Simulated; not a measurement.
Two G0W0 runs on InSe (P-6m2).

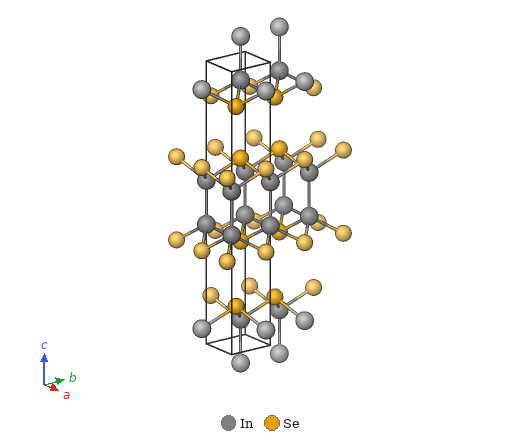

The structure (indium grey, selenium orange). 1×2×1 cells are drawn. Some periodic images of atoms are drawn too.

It takes space group P-6m2 (No. 187, hexagonal). The conventional cell has a = 4.047 Å, b = 4.047 Å, c = 18.052 Å, α = 90.00°, β = 90.00°, γ = 120.00°. In has 3 Se at 2.65 Å and 1 In at 2.79 Å nearest. Nearest to Se lie 3 In at 2.65 Å. Se has 3 In at 2.65 Å nearest. Farther neighbours and most contacts between anions are not listed.

```
In Se
1.0
     4.04733    0.00000    0.00000
    -2.02366    3.50509    0.00000
     0.00000    0.00000   18.05206
In Se
4 4
Direct
  0.00000 0.00000 0.57739
  0.00000 0.00000 0.42261
  0.33333 0.66667 0.92261
  0.33333 0.66667 0.07739
  0.66667 0.33333 0.85300
  0.66667 0.33333 0.14700
  0.33333 0.66667 0.64702
  0.33333 0.66667 0.35298
```

The cell and positions are those that the Materials Project relaxed with its own functionals (PBE, PBE+U or r2SCAN), kept fixed.

The first (start LDA, 6×6×1 mesh, 496 empty bands, screening to 90 eV, PAW set soft_1 files; 1 × NVIDIA H100 80GB HBM3 (shared by 6 runs) with 3 threads of AMD EPYC 7R13 (Zen 3), shared host) gave, on its mesh: starting gap 0.50 eV, G0W0 gap 1.19 eV, RPA ε∞ (mean) 11.17, 21 s.

The second gave: starting gap 0.50 eV, G0W0 gap 1.41 eV, RPA ε∞ (mean) 9.02, 95 s.

**Question.** What was changed in the input? Choose among start, files, mesh, bands and cutoff, frequency model or another key.

Changed: mesh from 6×6×1 to 6×6×2 and frequency model from contour deformation to plasmon pole. The starting gap stayed, which rules out the functional and points to the GW step. Other changes could give like numbers; this is the one that was made.

Limits: not at the basis limit; no spin-orbit coupling; coarse k mesh.

[Paths, hosts, dates, memory and timing lines, banners, echoed tables and standing remarks are left out of the program output.]

[Logs are printed without paths, hosts, clocks, repeated set-up lines and the standing remarks that a program may print on its own settings, such as how far it seeks lower states.]

[Runs of the session that timed out or met a known fault of the program may be left out.]

[Cells called generated may have been cut or substituted from an entry of the Crystallography Open Database or the Materials Project.]

[Hosts, paths, dates, database ids (printed as entryN), source tags and the programs' standing remarks are cut or masked in the printed files.]
